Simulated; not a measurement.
MoSi$_{2}$: single-point calculation

System: MoSi$_{2}$ (I4/mmm, 3 atoms in the cell).
Method: DFT PBE, scalar-relativistic, plane waves, PAW, no spin polarisation.

The structure derives from a Materials Project entry. Figures and captions count atoms from 1; the log counts them from 0 in places.

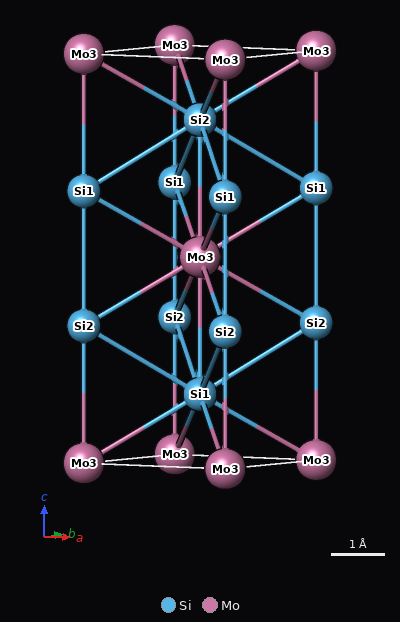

*The structure (ball-and-stick view of the cell 2 times as large as that of the calculation, set on its symmetry axes, seen at an oblique angle; atoms are numbered from 1 in the order of the input).*

Near neighbours in the crystal (not all of them lie inside the picture): Si has 5 Mo at 2.61 to 2.62 Å and 5 Si at 2.57 to 2.63 Å; Mo has 10 Si at 2.61 to 2.62 Å.

### Input file
```yaml
crystal:
  lattice:
    - [-1.60213228, 1.60213228, 3.90809598]
    - [1.60213228, -1.60213228, 3.90809598]
    - [1.60213228, 1.60213228, -3.90809598]
  atoms:
    - { symbol: Si, position: [0.66457063, 0.66457063, 0.0] }
    - { symbol: Si, position: [0.33542937, 0.33542937, 0.0] }
    - { symbol: Mo, position: [0.0, 0.0, 0.0] }
basis:
  ecutwfc: 420
kpoints:
  mp_grid: { grid: [8, 8, 8] }
hamiltonian:
  xc: pbe
scf:
  occupations: { method: gaussian, width: 0.1 }
output:
  forces: true
  stress: true
  eigenvalues: true
```

Machine: 4 threads of Arm Neoverse V2, 128 GiB of memory available, shared host.

Launch command:
```bash
dft run input.yaml --threads 4 --pin off --max-ram 8192MiB --backend cpu --events-out ev --progress --plain --runs-dir out
```

### Log
```
Engine: dft, aarch64-unknown-linux-gnu
Pseudopotentials: kind: paw
Pseudopotential: Si, paw, valence charge 4, recommended cutoff 420 eV (normal), Si.paw
Pseudopotential: Mo, paw, valence charge 14, recommended cutoff 420 eV (normal), Mo.paw
Functional definition: PBE
  parameter kappa = 0.804
  parameter beta = 0.06672455060314922
  exchange = pbe_x(kappa = kappa, mu = beta*pi^2/3)
  correlation = pbe_c(beta = beta)
Crystal: 3 atoms, lattice volume = 40.126 Å³
Basis set: ecut = 420 eV, 769 PW (Γ), exchange–correlation on 64×64×64 points (8 copies of the dense FFT grid, shifted against one another)
Bands: 15, of which v1, the nominal top of the filled ones, is band 11 counted from 1 (10 counted from 0)
Symmetry: 16 space group operations
Space group: I4/mmm (ITA 139), of the structure as read, at distance tolerance 3.4e-5 Å
k-points: 59 of 512
Non-local potential: Si, projectors of the file, l = 0: 2, l = 1: 2, l = 2: 2
Non-local potential: Mo, projectors of the file, l = 0: 3, l = 1: 2, l = 2: 2, l = 3: 1
PAW form: soft (Blöchl's): semilocal exchange-correlation on the pseudo side does not see the compensation charge
PAW one-centre angular grid: Si, 110 points (default); XC on 64 Gauss nodes
PAW one-centre angular grid: Mo, 590 points (default); XC on 64 Gauss nodes
Initial density: superposition of atomic densities (neutral atoms: chi_scale 0, normalization atom), corrected by the library's trained network
Initial wavefunctions: pseudopotential atomic-orbital guess
Functional: x = pbe(κ = 0.804, μ = 0.2195149727645171), c = pbe(β = 0.06672455060314922)
SCF iter   1: F=—  HF=-6229.122964 eV  |F-HF|=—  |Δ(HF+E_count)|=         —  Δρ=4.15e-3  dr2=6.13e-3  ethr=1.77e-3  ⟨swp⟩=5.0  Hψ=4959  notcnv=0
preconditioner: auto → none  [insulator: Δε(μ)=0.261 eV  Ē_g=7.756 eV  σ=0.100 eV  W_gap=0.75  n_scr=10 (ndim 8)  ℏωp=21.9 eV  f_vac=0.000  D(μ)=0.14/eV (n_scr^D=0)  ε∞_Penn≈9.0]
SCF iter   2: F=—  HF=-6229.121858 eV  |F-HF|=—  |Δ(HF+E_count)|=   1.11e-3  Δρ=1.73e-3  dr2=4.18e-4  ethr=2.79e-5  ⟨swp⟩=2.2  Hψ=1767  notcnv=0
SCF iter   3: F=—  HF=-6229.121978 eV  |F-HF|=—  |Δ(HF+E_count)|=   1.20e-4  Δρ=6.12e-4  dr2=4.20e-5  ethr=1.90e-6  ⟨swp⟩=2.0  Hψ=1188  notcnv=0
SCF iter   4: F=—  HF=-6229.122012 eV  |F-HF|=—  |Δ(HF+E_count)|=   3.41e-5  Δρ=8.99e-5  dr2=8.26e-7  ethr=1.91e-7  ⟨swp⟩=2.1  Hψ=1388  notcnv=0
iter 5 did not close the SCF: its close was put off for the readings that it lacked (scf_convergence_deferred on its scf_iter line)
SCF iter   5: F=-6229.122013 eV  HF=-6229.122013 eV  |F-HF|=6.69e-9  |Δ(HF+E_count)|=   8.38e-7  Δρ=7.49e-6  dr2=1.59e-8  ethr=3.76e-9  ⟨swp⟩=2.1  Hψ=1533  notcnv=0
SCF iter   6: F=-6229.122013 eV  HF=-6229.122013 eV  |F-HF|=2.42e-10  |Δ(HF+E_count)|=   1.58e-9  Δρ=1.86e-6  dr2=3.58e-10  ethr=7.21e-11  ⟨swp⟩=2.1  Hψ=2885  notcnv=0
SCF 1 converged in 6 iterations: F = -6229.122013 eV  dr2 = 3.58e-10
  greatest PAW one-centre occupation: 0.998 electrons in one spin orbital (limit 2), on the Mo atom at site 2 (counted from 0), in its partial waves of l = 0
```

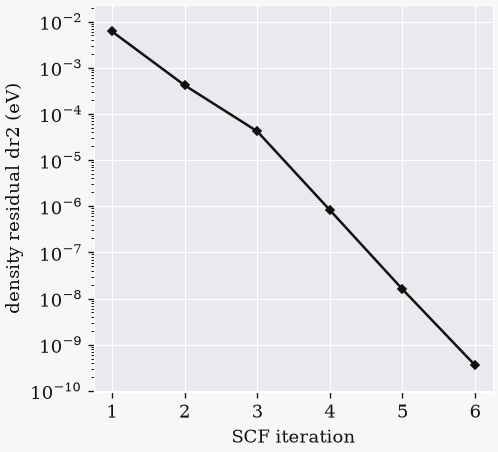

*Convergence of the self-consistent field: density residual dr2 against the SCF iteration.*

The residual falls at every step.

```
SCF converged after 6 iterations
Free energy (F): -6229.122013 eV
Harris-Foulkes:  -6229.122013 eV  (|F-HF|=2.42e-10)
Internal energy: -6229.121304 eV  (E = F + TS)
E sigma→0 (E₀):  -6229.121658 eV
Entropy (-TS):   -0.000709 eV (-0.236 meV/atom)
Fermi energy:    15.966067 eV
--- Per-component energies (eV) ---
  E_band       = -45.611196
  E_kinetic    = 531.687909
  E_local      = -1147.533358  (includes V_loc(G=0)·N_el)
  E_nonlocal   = 192.756035
  E_hartree    = 427.766053
  E_xc         = -298.635484
  E_vxc        = -329.039430  (∫ρ·V_xc dr)
  E_paw        = -4226.840572  (= ΣΔE_a)
  E_vpaw       = -149.014777  (= ΣTr[D̂ρ^β])
  E_aug_tail   = 0.000034  (compensation charges beyond the density's cutoff)
  E_ewald      = -1708.321921
  E_smearing   = -0.000709  (= −TS)
  E_closure    = 0.000000  (closes the sum)
  Σ components = -6229.122013   (vs F -6229.122013, Δ=0.00e0)
--- Forces (eV/Å), atoms counted from 1 ---
  atom   1  Si    -0.00000000    -0.00000000     0.07229199
  atom   2  Si     0.00000000     0.00000000    -0.07229199
  atom   3  Mo     0.00000000    -0.00000000     0.00000000
  max |Σ_I F_I| component: 6.94e-18 eV/Å
--- Stress (GPa, compression-positive) ---
        2.804331       0.000000       0.000000
        0.000000       2.804331       0.000000
       -0.000000       0.000000       4.403304
  P = ⅓ Tr σ = 3.3373 GPa (33.373 kbar)
--- Band table (eV; the first three rows and the last of 59) ---
  k-point 0: bands = ["-44.6898", "-18.8402", "-18.7659", "-18.7659", "2.5899", "9.6179", "12.6658", "12.9619", "13.3885", "13.3885", "16.3649", "19.1817", "19.2244", "19.4954", "19.4954"]
  k-point 1: bands = ["-44.6845", "-18.8329", "-18.8024", "-18.7974", "3.0678", "10.0190", "11.5909", "12.3700", "13.0978", "14.5395", "14.8494", "18.3168", "19.3163", "19.6949", "19.7546"]
  k-point 2: bands = ["-44.6718", "-18.8835", "-18.8731", "-18.8158", "4.3837", "10.4710", "10.8032", "10.8428", "13.2325", "13.5562", "14.4469", "18.8864", "19.3765", "19.6857", "19.7438"]
  k-point 58: bands = ["-44.6892", "-18.8651", "-18.7676", "-18.7676", "4.5182", "5.8854", "12.4795", "13.8420", "15.4448", "15.4448", "15.5269", "15.5269", "16.5022", "20.8475", "21.1900"]
```

### Key numbers

| quantity | value |
| --- | --- |
| outcome | converged |
| space group (tolerance 0.01 Å) | I4/mmm (139) |
| electrons treated | 22 |
| free energy | −6229.1220 eV |
| Fermi energy | 15.966 eV |
| gap on the k-point mesh | none (metallic) |
| pressure | 3.34 GPa |
| largest force (length of the vector) | 0.072 eV/Å |
| wall time | 1.4 s (CPU time 1.9 s) |
| peak memory | 0.35 GiB |
